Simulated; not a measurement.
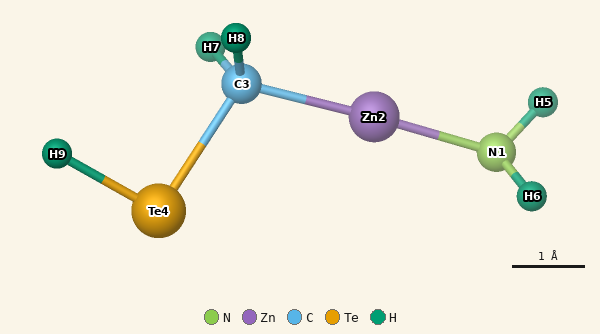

Fig. 1: The starting structure (ball-and-stick view, seen at a tilt; atoms are numbered from 1 in the order of the input). Sticks mark near contacts.

# Molecular dynamics of CH$_{5}$NTeZn

- system: CH$_{5}$NTeZn, SMILES [NH2][Zn][CH2][TeH]
- method: RKS PBE-d4/def2-SVP

The geometry comes from this level: PBE0-D4/def2-TZVP. Figures and captions count atoms from 1; the log counts them from 0 in places.

The program's output:
```
Functional definition: PBE
  name "PBE"
  cite "Perdew, Burke & Ernzerhof, Phys. Rev. Lett. 77, 3865 (1996) doi:10.1103/PhysRevLett.77.3865"
  parent pbe
  parameter kappa = 0.804
  parameter beta = 0.06672455060314922
  exchange = pbe_x(kappa = kappa, mu = beta*pi^2/3)
  correlation = pbe_c(beta = beta)
1298 factors; their error is unknown
mean field evaluation 1: about -58281.4152 eV, gradient 9.9e1 eV
mean field evaluation 2: about -58199.7446 eV, gradient 1.8e2 eV
mean field evaluation 4: about -58299.8822 eV, gradient 2.5e1 eV
mean field evaluation 8: about -58301.1506 eV, gradient 2.1e-1 eV
mean field evaluation 16: about -58301.1063 eV, gradient 9.4e-4 eV
mean field -58301.10632576 eV, -2142.5261395625 hartree, gradient 2.6e-5 eV, S^2 0.000000; 0 other end points of the search recorded, 0 dependent functions left out
the calculation of the forces begins
reference -58301.10637067 eV, -2142.5261412128 hartree; 36, 36 occupied and 74, 74 virtual orbitals, 1298 factors
md step     0: t =     0.00 fs  T =   444.4 K  F+E_penalty+E_count = -58301.29589721 eV  E_kin = 0.517040 eV  (28 SCF iters)
these checks for a lower state are left out or cut short: starts, cluster_reference, orbital_swaps, neighbouring_geometries, increment
1298 factors; their error is unknown
mean field -58301.09574525 eV, -2142.5257507358 hartree, gradient 2.2e-5 eV, S^2 0.000000; 0 other end points of the search recorded, 0 dependent functions left out
[... from here on the field's lines of each further geometry are left out, up to the last ...]
md step     1: t =     0.50 fs  T =   419.9 K  F+E_penalty+E_count = -58301.28539876 eV  E_kin = 0.488501 eV  (30 SCF iters, 3 dispersion substeps)
md step     2: t =     1.00 fs  T =   441.7 K  F+E_penalty+E_count = -58301.26408171 eV  E_kin = 0.513824 eV  (30 SCF iters, 3 dispersion substeps)
md step     3: t =     1.50 fs  T =   431.6 K  F+E_penalty+E_count = -58301.24023188 eV  E_kin = 0.502087 eV  (30 SCF iters, 3 dispersion substeps)
md step     4: t =     2.00 fs  T =   457.4 K  F+E_penalty+E_count = -58301.22345550 eV  E_kin = 0.532112 eV  (29 SCF iters, 3 dispersion substeps)
md step     5: t =     2.50 fs  T =   460.2 K  F+E_penalty+E_count = -58301.21574845 eV  E_kin = 0.535387 eV  (30 SCF iters, 3 dispersion substeps)
md step     6: t =     3.00 fs  T =   441.5 K  F+E_penalty+E_count = -58301.20759108 eV  E_kin = 0.513661 eV  (30 SCF iters, 3 dispersion substeps)
md step     7: t =     3.50 fs  T =   436.9 K  F+E_penalty+E_count = -58301.18861312 eV  E_kin = 0.508290 eV  (30 SCF iters, 3 dispersion substeps)
md step     8: t =     4.00 fs  T =   406.0 K  F+E_penalty+E_count = -58301.15811433 eV  E_kin = 0.472316 eV  (30 SCF iters, 3 dispersion substeps)
md step     9: t =     4.50 fs  T =   371.6 K  F+E_penalty+E_count = -58301.12151690 eV  E_kin = 0.432342 eV  (30 SCF iters, 3 dispersion substeps)
md step    10: t =     5.00 fs  T =   332.5 K  F+E_penalty+E_count = -58301.08685421 eV  E_kin = 0.386782 eV  (30 SCF iters, 3 dispersion substeps)
md step    11: t =     5.50 fs  T =   311.6 K  F+E_penalty+E_count = -58301.05688987 eV  E_kin = 0.362459 eV  (30 SCF iters, 3 dispersion substeps)
md step    12: t =     6.00 fs  T =   292.7 K  F+E_penalty+E_count = -58301.03193411 eV  E_kin = 0.340483 eV  (30 SCF iters, 3 dispersion substeps)
md step    13: t =     6.50 fs  T =   270.6 K  F+E_penalty+E_count = -58301.01588456 eV  E_kin = 0.314757 eV  (30 SCF iters, 3 dispersion substeps)
md step    14: t =     7.00 fs  T =   270.0 K  F+E_penalty+E_count = -58301.00779439 eV  E_kin = 0.314123 eV  (30 SCF iters, 3 dispersion substeps)
md step    15: t =     7.50 fs  T =   255.3 K  F+E_penalty+E_count = -58301.00481018 eV  E_kin = 0.296964 eV  (30 SCF iters, 3 dispersion substeps)
md step    16: t =     8.00 fs  T =   238.9 K  F+E_penalty+E_count = -58301.00533196 eV  E_kin = 0.277916 eV  (30 SCF iters, 3 dispersion substeps)
md step    17: t =     8.50 fs  T =   250.4 K  F+E_penalty+E_count = -58301.00704618 eV  E_kin = 0.291315 eV  (30 SCF iters, 3 dispersion substeps)
md step    18: t =     9.00 fs  T =   262.3 K  F+E_penalty+E_count = -58301.00454703 eV  E_kin = 0.305098 eV  (31 SCF iters, 3 dispersion substeps)
md step    19: t =     9.50 fs  T =   240.0 K  F+E_penalty+E_count = -58300.99584370 eV  E_kin = 0.279156 eV  (30 SCF iters, 3 dispersion substeps)
the calculation of the forces begins
reference -58300.79460013 eV, -2142.5146838568 hartree; 36, 36 occupied and 74, 74 virtual orbitals, 1298 factors
1298 factors; their error is unknown
mean field evaluation 192: about -58300.8390 eV, gradient 3.2e-1 eV
mean field -58300.79455540 eV, -2142.5146822130 hartree, gradient 2.1e-5 eV, S^2 0.000000; 1 other end points of the search recorded, 0 dependent functions left out
the calculation of the forces begins
reference -58300.79460013 eV, -2142.5146838568 hartree; 36, 36 occupied and 74, 74 virtual orbitals, 1298 factors
md step    20: t =    10.00 fs  T =   241.5 K  F+E_penalty+E_count = -58300.98531542 eV  E_kin = 0.281000 eV  (31 SCF iters, 3 dispersion substeps)
```

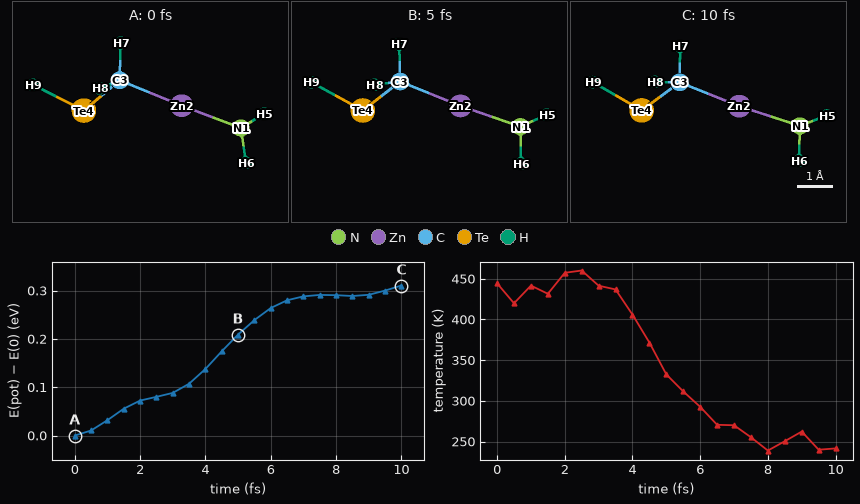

Fig. 2: Frames of the molecular dynamics (ball-and-stick, seen at a tilt) above the curves, on which the letters mark them. The trajectory kept here has 21 frames over 10 fs. The temperature starts at 444 K, ranges from 239 to 460 K and averages 270 K over the second half. The potential energy ends 0.311 eV above its first value. After an unweighted best fit of the last frame on the first, the root-mean-square displacement is 0.13 Å.

```
Total energy: -58300.98536015 eV, -2142.5216941582 hartree
Atom 0 at    -2.091170     1.493730     0.480177 Å, force     0.679914    -1.007797    -0.801635 eV/Å
Atom 1 at    -0.648238     0.383283     0.308618 Å, force    -1.293256     0.707729     0.844894 eV/Å
Atom 2 at     0.731300    -0.832510     0.138262 Å, force     0.096222    -1.489763    -1.437623 eV/Å
Atom 3 at     1.701320    -0.684910    -1.807698 Å, force     0.472912     0.333272    -0.461509 eV/Å
Atom 4 at    -2.806456     1.551436     1.184830 Å, force    -0.363985    -0.192476     0.640294 eV/Å
Atom 5 at    -1.767511     2.416501     0.274021 Å, force     0.055082     1.362848    -0.202567 eV/Å
Atom 6 at     0.335054    -1.849210    -0.051028 Å, force    -0.423431    -0.037435     0.504330 eV/Å
Atom 7 at     1.532623    -0.964185     0.839222 Å, force     0.751339     0.357458     1.016995 eV/Å
Atom 8 at     2.849656    -1.843263    -1.384630 Å, force     0.025203    -0.033835    -0.103178 eV/Å
Dipole moment:    -0.059610     0.053376     0.356680 e Å
```

Trajectory as extended XYZ (Å, eV, eV/Å), 11 of the 21 frames kept, from step=0 to step=20:
```
9
Properties=species:S:1:pos:R:3:forces:R:3 step=0 time_fs=0.0 energy=-58301.29590 temperature=444.4
N    -2.0948    1.5051    0.3858    0.2276  -0.6063  -0.4362
Zn   -0.6667    0.3872    0.3111   -0.0023   0.0401   0.0427
C     0.7978   -0.8593    0.1381   -0.3282   0.3166  -0.0598
Te    1.7055   -0.6747   -1.7949   -0.0888   0.3330  -0.5910
H    -2.7259    1.4460    1.1713   -0.4122  -0.0225   0.5468
H    -1.9665    2.4785    0.1515    0.0985   0.6695  -0.1265
H     0.4507   -1.8862    0.2516   -0.2064  -0.5655   0.0987
H     1.5607   -0.6468    0.8868    0.4007   0.1099   0.4403
H     2.9392   -1.7498   -1.5014    0.3111  -0.2749   0.0851
9
Properties=species:S:1:pos:R:3:forces:R:3 step=2 time_fs=1.0 energy=-58301.26408 temperature=441.7
N    -2.0934    1.5057    0.3948   -0.3582  -1.8416   0.3840
Zn   -0.6648    0.3882    0.3098   -0.1412   0.0897   0.1582
C     0.7871   -0.8544    0.1400    0.3787   0.4816   0.1681
Te    1.7049   -0.6751   -1.7954    0.0892   0.2422  -0.5715
H    -2.7450    1.4580    1.1858    0.1026   0.0227  -0.0476
H    -1.9406    2.4489    0.1562    0.2177   1.8994  -0.4032
H     0.4472   -1.8794    0.2094   -0.3485  -0.8158   0.1860
H     1.5838   -0.6820    0.8896   -0.0815   0.0573   0.0794
H     2.9402   -1.7653   -1.4894    0.1412  -0.1357   0.0465
9
Properties=species:S:1:pos:R:3:forces:R:3 step=4 time_fs=2.0 energy=-58301.22345 temperature=457.4
N    -2.0933    1.5047    0.4040   -0.7778  -2.0288   0.8408
Zn   -0.6632    0.3888    0.3087   -0.2856   0.1448   0.2822
C     0.7772   -0.8488    0.1417    1.0009   0.2741   0.4242
Te    1.7041   -0.6754   -1.7965    0.3148   0.1138  -0.5313
H    -2.7661    1.4721    1.1992    0.5740   0.0606  -0.5519
H    -1.9096    2.4374    0.1581    0.2106   2.0882  -0.4116
H     0.4405   -1.8790    0.1658   -0.3784  -0.7352   0.2523
H     1.6069   -0.7185    0.8945   -0.5948   0.0412  -0.2920
H     2.9426   -1.7843   -1.4737   -0.0636   0.0413  -0.0126
9
Properties=species:S:1:pos:R:3:forces:R:3 step=6 time_fs=3.0 energy=-58301.20759 temperature=441.5
N    -2.0939    1.5019    0.4138   -0.7023  -0.9675   0.6495
Zn   -0.6613    0.3891    0.3082   -0.4366   0.2203   0.4029
C     0.7678   -0.8429    0.1429    1.3156  -0.3746   0.5004
Te    1.7033   -0.6762   -1.7979    0.5077   0.0227  -0.5004
H    -2.7814    1.4889    1.2056    0.7820   0.0560  -0.7229
H    -1.8778    2.4481    0.1588   -0.0327   1.0561  -0.1026
H     0.4283   -1.8864    0.1193   -0.2872  -0.2830   0.3358
H     1.6225   -0.7583    0.8948   -0.9257   0.0880  -0.4922
H     2.9409   -1.8028   -1.4552   -0.2207   0.1821  -0.0706
9
Properties=species:S:1:pos:R:3:forces:R:3 step=8 time_fs=4.0 energy=-58301.15811 temperature=406.0
N    -2.0947    1.4987    0.4237   -0.3757   0.3414   0.2239
Zn   -0.6594    0.3889    0.3078   -0.6007   0.3080   0.5160
C     0.7590   -0.8372    0.1437    1.4792  -1.1559   0.4372
Te    1.7026   -0.6772   -1.7994    0.6720  -0.0538  -0.4751
H    -2.7929    1.5072    1.2071    0.8397   0.0307  -0.7149
H    -1.8459    2.4683    0.1605   -0.3737  -0.2164   0.2657
H     0.4190   -1.8977    0.0782   -0.1836   0.2625   0.4375
H     1.6311   -0.7970    0.8901   -1.1077   0.1802  -0.5664
H     2.9368   -1.8220   -1.4389   -0.3496   0.3033  -0.1239
9
Properties=species:S:1:pos:R:3:forces:R:3 step=10 time_fs=5.0 energy=-58301.08685 temperature=332.5
N    -2.0953    1.4958    0.4338    0.1358   1.2124  -0.3253
Zn   -0.6575    0.3885    0.3077   -0.7528   0.3980   0.6076
C     0.7520   -0.8322    0.1449    1.4674  -1.7379   0.2154
Te    1.7024   -0.6782   -1.8010    0.8178  -0.1274  -0.4287
H    -2.7976    1.5214    1.2009    0.6444   0.0113  -0.4444
H    -1.8185    2.4842    0.1650   -0.6462  -1.0655   0.5063
H     0.4077   -1.9021    0.0400   -0.1281   0.6156   0.5437
H     1.6289   -0.8346    0.8827   -1.0814   0.2824  -0.4932
H     2.9318   -1.8401   -1.4204   -0.4568   0.4111  -0.1813
9
Properties=species:S:1:pos:R:3:forces:R:3 step=12 time_fs=6.0 energy=-58301.03193 temperature=292.7
N    -2.0957    1.4943    0.4440    0.7297   1.5815  -0.8963
Zn   -0.6555    0.3879    0.3076   -0.9089   0.4997   0.6860
C     0.7466   -0.8280    0.1460    1.2820  -2.1258  -0.1293
Te    1.7023   -0.6794   -1.8025    0.8904  -0.1470  -0.3948
H    -2.7966    1.5342    1.1915    0.2476  -0.0112   0.0149
H    -1.7983    2.4909    0.1764   -0.7844  -1.4263   0.5864
H     0.3966   -1.9001    0.0097   -0.1268   0.7890   0.6131
H     1.6170   -0.8719    0.8711   -0.8368   0.3864  -0.2612
H     2.9232   -1.8513   -1.4036   -0.4929   0.4536  -0.2188
9
Properties=species:S:1:pos:R:3:forces:R:3 step=14 time_fs=7.0 energy=-58301.00779 temperature=270.0
N    -2.0954    1.4932    0.4544    1.2525   1.5159  -1.3635
Zn   -0.6533    0.3873    0.3078   -1.0428   0.5780   0.7474
C     0.7421   -0.8261    0.1457    0.9384  -2.2938  -0.5508
Te    1.7021   -0.6806   -1.8041    0.8655  -0.0919  -0.3883
H    -2.7940    1.5430    1.1824   -0.2187  -0.0343   0.5158
H    -1.7850    2.4854    0.1953   -0.7853  -1.3446   0.5278
H     0.3845   -1.8944   -0.0126   -0.1590   0.8156   0.6383
H     1.5975   -0.9044    0.8568   -0.4146   0.4467   0.0970
H     2.9074   -1.8551   -1.3920   -0.4361   0.4084  -0.2238
9
Properties=species:S:1:pos:R:3:forces:R:3 step=16 time_fs=8.0 energy=-58301.00533 temperature=238.9
N    -2.0944    1.4930    0.4641    1.5706   0.9743  -1.6150
Zn   -0.6515    0.3862    0.3081   -1.1567   0.6371   0.7906
C     0.7377   -0.8265    0.1441    0.6163  -2.1781  -0.9232
Te    1.7019   -0.6820   -1.8054    0.7717   0.0232  -0.4091
H    -2.7934    1.5473    1.1743   -0.6353  -0.0596   0.9314
H    -1.7767    2.4668    0.2182   -0.6345  -0.7758   0.3461
H     0.3717   -1.8821   -0.0300   -0.2403   0.6274   0.6215
H     1.5763   -0.9300    0.8452    0.0250   0.4533   0.4557
H     2.8887   -1.8538   -1.3869   -0.3169   0.2982  -0.1978
9
Properties=species:S:1:pos:R:3:forces:R:3 step=18 time_fs=9.0 energy=-58301.00455 temperature=262.3
N    -2.0928    1.4935    0.4725    1.3117   0.0029  -1.3519
Zn   -0.6499    0.3849    0.3082   -1.2353   0.6749   0.8204
C     0.7344   -0.8287    0.1415    0.2498  -1.8731  -1.2804
Te    1.7016   -0.6835   -1.8066    0.6441   0.1631  -0.4324
H    -2.7979    1.5501    1.1754   -0.6652  -0.1226   0.9451
H    -1.7731    2.4401    0.2456   -0.3063   0.2694   0.0551
H     0.3555   -1.8662   -0.0423   -0.3356   0.3217   0.5701
H     1.5518   -0.9494    0.8386    0.5029   0.4106   0.8312
H     2.8704   -1.8492   -1.3851   -0.1661   0.1531  -0.1571
9
Properties=species:S:1:pos:R:3:forces:R:3 step=20 time_fs=10.0 energy=-58300.98531 temperature=241.5
N    -2.0912    1.4937    0.4802    0.6799  -1.0078  -0.8016
Zn   -0.6482    0.3833    0.3086   -1.2933   0.7077   0.8449
C     0.7313   -0.8325    0.1383    0.0962  -1.4898  -1.4376
Te    1.7013   -0.6849   -1.8077    0.4729   0.3333  -0.4615
H    -2.8065    1.5514    1.1848   -0.3640  -0.1925   0.6403
H    -1.7675    2.4165    0.2740    0.0551   1.3628  -0.2026
H     0.3351   -1.8492   -0.0510   -0.4234  -0.0374   0.5043
H     1.5326   -0.9642    0.8392    0.7513   0.3575   1.0170
H     2.8497   -1.8433   -1.3846    0.0252  -0.0338  -0.1032
```

The run was set up as follows.

Input file:
```yaml
crystal:
  periodic: [false, false, false]
  atoms:
    - {symbol: N, position_ang: [-2.094763, 1.505087, 0.385836]}
    - {symbol: Zn, position_ang: [-0.666693, 0.387152, 0.311133]}
    - {symbol: C, position_ang: [0.797806, -0.859310, 0.138060]}
    - {symbol: Te, position_ang: [1.705481, -0.674668, -1.794867]}
    - {symbol: H, position_ang: [-2.725922, 1.446044, 1.171287]}
    - {symbol: H, position_ang: [-1.966492, 2.478520, 0.151534]}
    - {symbol: H, position_ang: [0.450660, -1.886181, 0.251629]}
    - {symbol: H, position_ang: [1.560719, -0.646820, 0.886794]}
    - {symbol: H, position_ang: [2.939205, -1.749824, -1.501386]}
basis:
  gaussian: {orbitals: def2-SVP}
hamiltonian: {xc: {name: PBE}, dispersion: d4}
md: {timestep: 0.5 fs, n_steps: 20, ensemble: nvt_langevin, temperature: 500, initial_velocities: maxwell_boltzmann, friction: 0.01, seed: 139}
```

Launched with:
```bash
dft run in.yaml --threads 4 --pin off --events-out ev --progress --plain --max-ram 10444MiB
```

Results in brief:

```csv
quantity,value
outcome,finished
mean temperature over the second half,270 K
trajectory,"20 steps, 10 fs"
ensemble,nvt_langevin
temperature in the input,500 K
time step,0.5 fs
potential energy (last step),−58300.9854 eV
mean-field energy (last step),−58300.7946 eV
dispersion energy (last step),−0.1908 eV
SCF solution under orbital rotations (last step),stable
largest force (length of the vector) (last step),2.073 eV/Å
dipole moment (last step),1.76 D
hardware,"4 threads of Arm Neoverse V2, 23 GiB of memory available, shared host"
wall time,22 s (CPU time 82 s)
peak memory,0.16 GiB
```

So short a trajectory is not equilibrated. The logged temperature at the start can lie below the typed one, since it is counted over all degrees of freedom. The temperature stays far from the 500 K of the thermostat over the second half: the run isn't equilibrated.
